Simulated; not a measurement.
# How well the gap of GaAs (F-43m) can be computed

Aim: a best estimate of the quasiparticle gap of GaAs (F-43m), with each correction and its cost laid out.

Program: an electronic-structure code. Level of theory: density functionals, hybrids, G0W0, plane waves, PAW. Results are calculated unless marked as measured.

**Experimental background.**

- Gap 1.51 eV: band-edge emission energy from PL (direct gap at Gamma); photoluminescence, 633 nm excitation; 77 K; bulk crystal (MBE GaAs matrix around a thin InAs wetting layer on semi-insulating GaAs (100)) (“Photoluminescence of InAs/GaAs quantum dots under direct two-photon excitation”, 2020, pmc:7331710).

- Gap 1.412 ± 0.01 eV: direct gap E0 at Gamma from ellipsometry; variable-angle spectroscopic ellipsometry, parametric critical-point fit; 300 K; bulk crystal (semi-insulating GaAs(001) reference substrate with native oxide) (“Evidence of valence band perturbations in GaAsN/GaAs(001): A combined variable-angle spectroscopic ellipsometry and modulated photoreflectance investigation”, 2008, arxiv:0805.2212).

- Gap 1.42 eV: fundamental direct gap E0 at Gamma, seen as sharp points in Psi and Delta; spectroscopic ellipsometry; 300 K; bulk crystal (semi-insulating GaAs (100) substrate) (“Ellipsometric study of the Electronic Structure of GaMnAs and LT-GaAs”, 2004, arxiv:cond-mat/0404304).

- Gap 1.418 ± 0.005 eV: direct gap E0 at Gamma from PR; modulated photoreflectance, low-field lineshape fit; 300 K; bulk crystal (semi-insulating GaAs(001) reference substrate) (“Evidence of valence band perturbations in GaAsN/GaAs(001): A combined variable-angle spectroscopic ellipsometry and modulated photoreflectance investigation”, 2008, arxiv:0805.2212).

This is a report of a sequence of runs, with most program output left out.

In doubt: masses and optical values from hybrid runs of this build are listed as unsure (step 14), which bears on the screening that GW takes from such a start.

**1. Starting point**

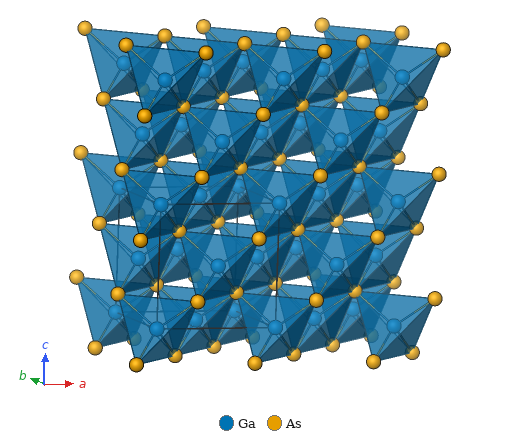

The cell as given, slightly off an axis (gallium blue, arsenic orange). 2×1×2 cells are drawn. This picture shows the conventional cell, with its axes. Some periodic images of atoms are drawn too.

As a file:

```cif
data_structure
_symmetry_space_group_name_H-M 'P 1'
_symmetry_Int_Tables_number 1
_cell_length_a 3.9978
_cell_length_b 3.9978
_cell_length_c 3.9978
_cell_angle_alpha 60.000
_cell_angle_beta 60.000
_cell_angle_gamma 60.000
_cell_volume 45.18
loop_
_atom_site_label
_atom_site_type_symbol
_atom_site_fract_x
_atom_site_fract_y
_atom_site_fract_z
_atom_site_occupancy
Ga1 Ga 0.00000 0.00000 0.00000 1
As2 As 0.25000 0.25000 0.25000 1
```

The cell and positions come from the Crystallography Open Database and are kept as given unless a step says otherwise. The default PAW set here is soft_1. Its files were made with PBE; for other functionals the partial waves and projectors stay those of PBE.

**2. PBE bands**

The cheap functional maps the bands first; the places of the edges decide which points the dearer methods must see.

This step: DFT, PBE, plane waves, PAW.

input.yaml reads:

```yaml
crystal:
  lattice:
    - [0.0, 2.82685, 2.82685]
    - [2.82685, 0.0, 2.82685]
    - [2.82685, 2.82685, 0.0]
  atoms:
    - { symbol: Ga, position: [0.0, 0.0, 0.0] }
    - { symbol: As, position: [0.25, 0.25, 0.25] }
kpoints:
  mp_grid: { grid: [8, 8, 8] }
  band_path:
    path:
      - [[0.0, 0.0, 0.0], [-0.5, -0.5, 0.0], [-0.375, -0.375, 0.25]]
      - [[-0.375, 0.0, 0.375], [0.0, 0.0, 0.0], [0.0, 0.0, 0.5], [-0.5, -0.25, 0.25], [-0.5, -0.5, 0.0]]
    npoints: 10
hamiltonian:
  xc: pbe
  pseudopotentials: { kind: paw, paw: { folder: "./paw" } }
scf:
  occupations: { method: fermi_dirac, width: 0.02 }
  n_extra_bands: 4
output:
  eigenvalues: true
  write_density: true
  write_potential: true
  elf: true
  volumetric_format: npy
```

Run with:

```console
dft run input.yaml --threads 3 --pin off --max-ram 92160MiB --backend cuda --events-out ev --progress --plain --runs-dir out --devices 1 --max-vram 13GiB
```

It took 2 s on 1 × NVIDIA H100 80GB HBM3 (shared by 6 runs) with 3 threads of AMD EPYC 7R13 (Zen 3), shared host; peak memory 0.92 GiB.

Numbers from this step:

* filled bands: 14
* gap: 0.5181 eV
* valence top at: Γ
* conduction bottom at: Γ
* least direct gap: 0.5181 eV

The gap is direct, at Γ.

Electronic bands along the path, in eV, zero at the top of the highest nominally filled band:

```tsv
point	band 11	band 12	band 13	band 14	band 15	band 16	band 17	band 18
Γ	-12.73	0.00	0.00	0.00	0.52	3.74	3.74	3.74
X	-10.23	-6.81	-2.67	-2.67	1.47	1.66	10.18	10.18
U	-10.26	-6.62	-3.85	-2.26	1.97	4.64	7.96	8.07
jump to K	-10.26	-6.62	-3.85	-2.26	1.97	4.64	7.96	8.07
Γ	-12.73	0.00	0.00	0.00	0.52	3.74	3.74	3.74
L	-10.96	-6.63	-1.14	-1.14	1.00	4.65	4.65	7.76
W	-10.17	-6.62	-3.53	-3.34	4.62	4.72	5.42	6.05
X	-10.23	-6.81	-2.67	-2.67	1.47	1.66	10.18	10.18
```

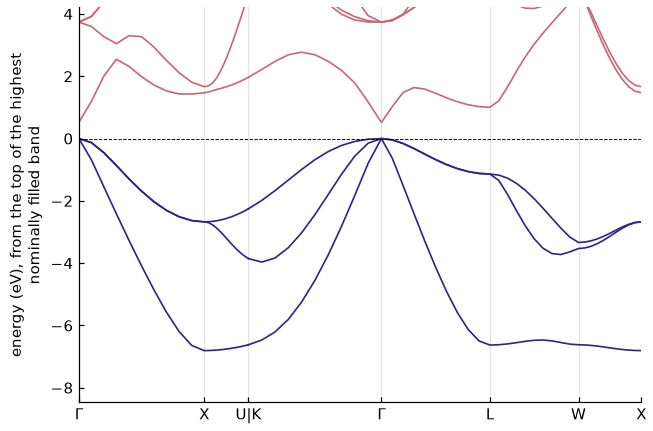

Electronic bands along the path; lines of filled and empty bands in two colours.

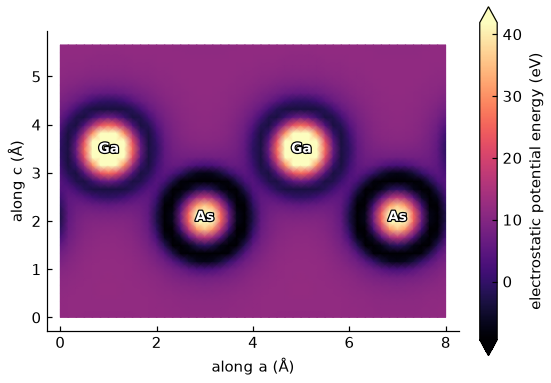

Electrostatic potential energy in the ac plane of a cell with a along [110], b along [-110] and c along [001] of the cube at fractional y = 0.000, with atoms of Ga and As within 0.2 Å of it. With pseudopotentials it is smooth inside the atoms' cores, unlike the true potential. The map starts off the cell's origin, so that atoms lie inside it.

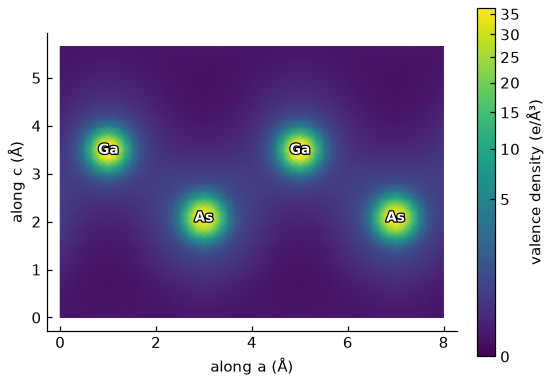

Valence density in the ac plane of a cell with a along [110], b along [-110] and c along [001] of the cube at fractional y = 0.000, with atoms of Ga and As within 0.2 Å of it. It is the smooth field of the valence electrons, not physical close to the nuclei. The map starts off the cell's origin, so that atoms lie inside it. The colour scale is stretched toward low values.

**3. LDA**

Another semilocal functional, at almost no cost, to see the spread among them.

This step: DFT, LDA, plane waves, PAW.

input.yaml reads:

```yaml
crystal:
  lattice:
    - [0.0, 2.82685, 2.82685]
    - [2.82685, 0.0, 2.82685]
    - [2.82685, 2.82685, 0.0]
  atoms:
    - { symbol: Ga, position: [0.0, 0.0, 0.0] }
    - { symbol: As, position: [0.25, 0.25, 0.25] }
kpoints:
  mp_grid: { grid: [8, 8, 8] }
  band_path:
    path:
      - [0.0, 0.0, 0.0]
      - [-0.5, -0.5, 0.0]
      - [-0.375, -0.375, 0.25]
      - [-0.375, 0.0, 0.375]
      - [0.0, 0.0, 0.5]
      - [-0.5, -0.25, 0.25]
    npoints: 1
hamiltonian:
  xc: lda
  pseudopotentials: { kind: paw, paw: { folder: "./paw" } }
scf:
  occupations: { method: fixed }
  n_extra_bands: 4
output:
  eigenvalues: true
```

It took 15 s on 1 × NVIDIA H100 80GB HBM3 (shared by 6 runs) with 3 threads; peak memory 0.87 GiB.

This step gave:

```yaml
gap: 0.2869 eV
valence_top_at: Γ
conduction_bottom_at: Γ
least_direct_gap: 0.2869 eV
```

The gap stands −0.23 eV against PBE.

**4. PBE+SOC**

Spin-orbit coupling can split or shift the edges; a non-collinear run measures by how much.

This step: DFT, PBE with spin-orbit coupling, plane waves, PAW.

input.yaml, the sections that differ from step 3:

```yaml
hamiltonian:
  xc: pbe
  pseudopotentials: { kind: paw_fr, paw: { folder: "./paw" } }
scf:
  occupations: { method: fermi_dirac, width: 0.02 }
  n_extra_bands: 8
magnetization:
  noncollinear: true
  spin_orbit: true
# crystal, kpoints, output: as in step 3
```

Wall time 14 s (1 × NVIDIA H100 80GB HBM3 (shared by 6 runs) with 3 threads); peak memory 1 GiB; 5.1 s of CPU time.

This step gave:

* gap: 0.4101 eV
* valence top at: Γ
* conduction bottom at: Γ
* least direct gap: 0.4101 eV

The gap stands −0.11 eV against PBE.

**5. r2SCAN**

r2SCAN sits between gradient functionals and hybrids in what it does to gaps, at little more than semilocal cost.

This step: DFT, r2SCAN, plane waves, PAW.

input.yaml, the sections that differ from step 4:

```yaml
hamiltonian:
  xc: r2scan
  pseudopotentials: { kind: paw, paw: { folder: "./paw" } }
scf:
  occupations: { method: fixed }
  n_extra_bands: 4
output:
  eigenvalues: true
  write_density: true
  write_potential: true
  elf: true
  volumetric_format: npy
# crystal, kpoints: as in step 4
# magnetization: removed
```

It took 16 s on 1 × NVIDIA H100 80GB HBM3 (shared by 6 runs) with 3 threads; peak memory 0.94 GiB.

Numbers from this step:

```yaml
gap: 1.019 eV
valence_top_at: Γ
conduction_bottom_at: Γ
least_direct_gap: 1.019 eV
```

The gap stands +0.50 eV against PBE.

**6. HSE06**

HSE06 mixes in a quarter of exact exchange at short range. Exchange couples all pairs of k points, which makes a full band path dear, so levels are read on the mesh and at chosen points.

This step: DFT, HSE06, plane waves, PAW.

input.yaml, the sections that differ from step 5:

```yaml
kpoints:
  mp_grid: { grid: [4, 4, 4] }
  band_path:
    path:
      - [0.0, 0.0, 0.0]
      - [-0.5, -0.5, 0.0]
      - [-0.375, -0.375, 0.25]
      - [-0.375, 0.0, 0.375]
      - [0.0, 0.0, 0.5]
      - [-0.5, -0.25, 0.25]
    npoints: 1
hamiltonian:
  xc: hse06
  pseudopotentials: { kind: paw, paw: { folder: "./paw" } }
output:
  eigenvalues: true
# crystal, scf: as in step 5
```

Run time: 17 s. Hardware: 1 × NVIDIA H100 80GB HBM3 (shared by 6 runs) with 3 threads; peak memory 1 GiB; 8.6 s of CPU time.

Numbers from this step:

* gap: 1.474 eV
* valence top at: Γ
* conduction bottom at: Γ
* least direct gap: 1.474 eV

The gap stands +0.96 eV against PBE.

**7. PBE0**

PBE0 keeps its quarter of exact exchange at all distances, which suits crystals with ε∞ near 4 best.

This step: DFT, PBE0, plane waves, PAW.

input.yaml, as its differences from that of step 6:

```diff
@@ -20,3 +20,3 @@
 hamiltonian:
-  xc: hse06
+  xc: pbe0
   pseudopotentials: { kind: paw, paw: { folder: "./paw" } }
```

Run time: 23 s. Hardware: 1 × NVIDIA H100 80GB HBM3 (shared by 6 runs) with 3 threads; peak memory 1 GiB; 9.6 s of CPU time.

This step gave:

| Quantity | Value |
| --- | --- |
| gap | 2.127 eV |
| valence top at | Γ |
| conduction bottom at | Γ |
| least direct gap | 2.127 eV |

The gap stands +1.61 eV against PBE.

**8. DDH-PBE0**

Here the share of exact exchange is set once to one over ε∞ of the semilocal ground state, the screening that GW applies at long range.

This step: DFT, dielectric-dependent PBE0 (fraction 1/eps_inf of PBE), plane waves, PAW.

input.yaml, as its differences from that of step 7:

```diff
@@ -8,2 +8,3 @@
     - { symbol: As, position: [0.25, 0.25, 0.25] }
+  host: atoms
 kpoints:
@@ -20,3 +21,6 @@
 hamiltonian:
-  xc: pbe0
+  xc:
+    exchange: pbe
+    correlation: pbe
+    exx: { coeff: inverse_dielectric }
   pseudopotentials: { kind: paw, paw: { folder: "./paw" } }
```

Run time: 33 s. Hardware: 1 × NVIDIA H100 80GB HBM3 (shared by 6 runs) with 3 threads; peak memory 1.1 GiB; 28 s of CPU time.

This step gave:

```yaml
gap: 0.9641 eV
valence_top_at: Γ
conduction_bottom_at: Γ
least_direct_gap: 0.9641 eV
exact_exchange_fraction: 0.07328
```

The gap stands +0.45 eV against PBE; the share of exchange is 0.073, one over an ε∞ of 13.6.

**9. Dielectric tensor**

ε∞ sets how strongly the crystal screens. Perturbation theory gives it with local fields and without a sum over empty bands.

This step: dielectric response by perturbation theory, PBE, plane waves, PAW.

input.yaml reads:

```yaml
crystal:
  lattice:
    - [0.0, 2.82685, 2.82685]
    - [2.82685, 0.0, 2.82685]
    - [2.82685, 2.82685, 0.0]
  atoms:
    - { symbol: Ga, position: [0.0, 0.0, 0.0] }
    - { symbol: As, position: [0.25, 0.25, 0.25] }
kpoints:
  mp_grid: { grid: [6, 6, 6] }
hamiltonian:
  xc: pbe
  pseudopotentials: { kind: paw, paw: { folder: "./paw" } }
scf:
  occupations: { method: fixed }
dielectric: {}
```

The job ended after 39 s (1 × NVIDIA H100 80GB HBM3 (shared by 6 runs) with 3 threads; peak memory 1.2 GiB; 16 s of CPU time).

Numbers from this step:

```
stated error of ε∞ : 0.039
```

One over ε∞ averages 0.07, well under the quarter of exact exchange in PBE0, which by this rule of thumb may open the gap too far, though a start with so narrow a gap overstates ε∞.

High-frequency dielectric tensor:

```
13.65  0.00  0.00
 0.00 13.65  0.00
 0.00  0.00 13.65
```

**10. G0W0, 6×6×6 mesh, 47 empty bands, screening to 60 eV**

Now the one-shot GW correction: screening in the RPA, then the self-energy of the levels asked for.

This step: G0W0 on PBE, plane waves, PAW.

input.yaml, as its differences from that of step 9:

```diff
@@ -15,2 +15,7 @@
   occupations: { method: fixed }
-dielectric: {}
+gw:
+  n_empty_bands: 47
+  ecut_chi: 60
+  qp_bands: [v2, c2]
+  qp_kpoints: band_edges
+  screening: { model: contour_deformation }
```

Run time: 21 s. Hardware: 1 × NVIDIA H100 80GB HBM3 (shared by 6 runs) with 3 threads; peak memory 1 GiB.

This step gave:

```yaml
bands_summed: 61
rpa_eps_infinity_on_this_mesh_eigenvalues: 50.00, 50.00, 50.00
plane_waves_in_the_screening_matrix: 59
g0w0_gap_on_the_mesh: 1.348 eV
k_of_the_valence_top: 0, 0, 0
k_of_the_conduction_bottom: 0, 0, 0
starting_gap_on_the_mesh: 0.5160 eV
least_direct_g0w0_gap_on_the_computed_points: 1.348 eV
```

The gap on the mesh goes from 0.52 eV to 1.35 eV, a correction of +0.83 eV. The program marks an edge row as in doubt. Between the two edge states, bare exchange in place of the xc potential would open the gap by 5.55 eV, and correlation takes back 4.72 eV.

**11. G0W0, 6×6×6 mesh, 134 empty bands, screening to 120 eV**

Bands and screening cutoff are moved together, since each hides the error of the other.

input.yaml, as its differences from that of step 10:

```diff
@@ -16,4 +16,4 @@
 gw:
-  n_empty_bands: 47
-  ecut_chi: 60
+  n_empty_bands: 134
+  ecut_chi: 120
   qp_bands: [v2, c2]
```

Wall time 21 s (1 × NVIDIA H100 80GB HBM3 (shared by 6 runs) with 3 threads); peak memory 1.1 GiB.

Numbers from this step:

```
bands summed                                 : 148
RPA ε∞ on this mesh (eigenvalues)            : 50.11, 50.11, 50.11
plane waves in the screening matrix          : 137
G0W0 gap on the mesh                         : 1.285 eV
k of the valence top                         : 0, 0, 0
k of the conduction bottom                   : 0, 0, 0
starting gap on the mesh                     : 0.5160 eV
least direct G0W0 gap on the computed points : 1.285 eV
```

Against the run with 6×6×6 mesh, 47 empty bands, screening to 60 eV, the gap moves by −0.06 eV.

**12. G0W0, 6×6×6 mesh, 290 empty bands, screening to 200 eV**

input.yaml, as its differences from that of step 11:

```diff
@@ -16,4 +16,4 @@
 gw:
-  n_empty_bands: 134
-  ecut_chi: 120
+  n_empty_bands: 290
+  ecut_chi: 200.0
   qp_bands: [v2, c2]
```

The job ended after 12 s (1 × NVIDIA H100 80GB HBM3 (shared by 6 runs) with 3 threads; peak memory 1.4 GiB).

Numbers from this step:

| Quantity | Value |
| --- | --- |
| bands summed | 304 |
| RPA ε∞ on this mesh (eigenvalues) | 50.14, 50.14, 50.14 |
| plane waves in the screening matrix | 283 |
| q-points in the mesh | 216 |
| G0W0 gap on the mesh | 1.197 eV |
| k of the valence top | 0, 0, 0 |
| k of the conduction bottom | 0, 0, 0 |
| starting gap on the mesh | 0.5160 eV |
| Z at the valence top | 0.7490 |
| Z at the conduction bottom | 0.7606 |
| least direct G0W0 gap on the computed points | 1.197 eV |

Against the run with 6×6×6 mesh, 134 empty bands, screening to 120 eV, the gap moves by −0.09 eV.

Limits: finite bands, cutoff and mesh; mesh may overstate the screening; no spin-orbit coupling; coarse k mesh. v1 is the top filled band, c1 the lowest empty one. Levels before and after the correction, in eV, zero at the valence-band top of each column:

```tsv
	conduction bottom	valence top
Kohn-Sham	0.52	0.00
G0W0	1.20	0.00
```

```tsv
	level	occupation	energy (eV)
Kohn-Sham	Γ v2-v1	2	0.000
Kohn-Sham	Γ c1	0	0.516
Kohn-Sham	Γ c2	0	3.735
G0W0	Γ v2-v1	2	0.000
G0W0	Γ c1	0	1.197
G0W0	Γ c2	0	4.286
```

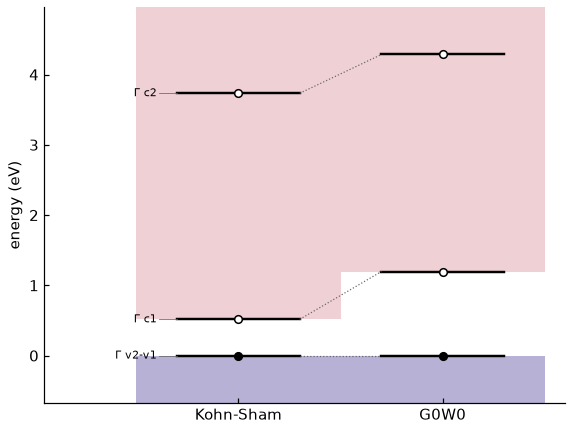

Levels before and after the correction. Shaded: valence and conduction bands. Filled marks are occupied levels, open marks empty ones.

How the two edges are built up, in eV (the quasiparticle level is the starting level plus Σx plus Σc less Vxc):

```tsv
run	edge	start	Σx	Σc	Vxc	Z	QP
61 bands	valence top	7.93	-16.87	1.41	-15.32	0.75	7.79
61 bands	conduction bottom	8.45	-12.04	-3.31	-16.05	0.76	9.14
148 bands	valence top	7.93	-16.87	1.09	-15.32	0.75	7.48
148 bands	conduction bottom	8.45	-12.04	-3.69	-16.05	0.76	8.76
304 bands	valence top	7.93	-16.87	0.96	-15.32	0.75	7.35
304 bands	conduction bottom	8.45	-12.04	-3.91	-16.05	0.76	8.55
```

**13. G0W0@PBE, 4×4×4 mesh, 134 empty bands, screening to 120 eV**

A second mesh at equal bands and cutoff isolates the sampling error. Bands and cutoff differ from the step before, so it is read against an earlier run that matches them.

input.yaml, as its differences from that of step 12:

```diff
@@ -9,3 +9,3 @@
 kpoints:
-  mp_grid: { grid: [6, 6, 6] }
+  mp_grid: { grid: [4, 4, 4] }
 hamiltonian:
@@ -16,4 +16,4 @@
 gw:
-  n_empty_bands: 290
-  ecut_chi: 200.0
+  n_empty_bands: 134
+  ecut_chi: 120
   qp_bands: [v2, c2]
```

The job ended after 14 s (1 × NVIDIA H100 80GB HBM3 (shared by 6 runs) with 3 threads; peak memory 1.1 GiB).

Numbers from this step:

* bands summed: 148
* RPA ε∞ on this mesh (eigenvalues): 140.4, 140.4, 140.4
* plane waves in the screening matrix: 137
* G0W0 gap on the mesh: 1.301 eV
* k of the valence top: 0, 0, 0
* k of the conduction bottom: 0, 0, 0
* starting gap on the mesh: 0.5070 eV
* least direct G0W0 gap on the computed points: 1.301 eV

Against the run with 6×6×6 mesh, 134 empty bands, screening to 120 eV, the gap moves by +0.016 eV.

**14. G0W0@HSE06, 6×6×6 mesh, 134 empty bands, screening to 120 eV**

One-shot GW remembers its start. Another functional's orbitals and levels show by how much.

This step: G0W0 on HSE06, plane waves, PAW.

input.yaml, as its differences from that of step 13:

```diff
@@ -9,5 +9,5 @@
 kpoints:
-  mp_grid: { grid: [4, 4, 4] }
+  mp_grid: { grid: [6, 6, 6] }
 hamiltonian:
-  xc: pbe
+  xc: hse06
   pseudopotentials: { kind: paw, paw: { folder: "./paw" } }
```

The job ended after 38 s (1 × NVIDIA H100 80GB HBM3 (shared by 6 runs) with 3 threads; peak memory 1.4 GiB; 27 s of CPU time).

Numbers from this step:

- bands summed: 148
- RPA ε∞ on this mesh (eigenvalues): 12.42, 12.42, 12.42
- plane waves in the screening matrix: 137
- G0W0 gap on the mesh: 1.773 eV
- k of the valence top: 0, 0, 0
- k of the conduction bottom: 0, 0, 0
- starting gap on the mesh: 1.421 eV
- least direct G0W0 gap on the computed points: 1.773 eV

Against the run with 6×6×6 mesh, 134 empty bands, screening to 120 eV on PBE, the gap moves by +0.49 eV, while the start moved by +0.90 eV.

(Part 1 of 2 ends here.)

[Paths, hosts, dates, memory and timing lines, banners, echoed tables and standing remarks are left out of the program output.]

[Logs are printed without paths, hosts, clocks, repeated set-up lines and the standing remarks that a program may print on its own settings, such as how far it seeks lower states.]

[Runs of the session that timed out or met a known fault of the program may be left out.]

[Cells called generated may have been cut or substituted from an entry of the Crystallography Open Database or the Materials Project.]

[Hosts, paths, dates, database ids (printed as entryN), source tags and the programs' standing remarks are cut or masked in the printed files.]
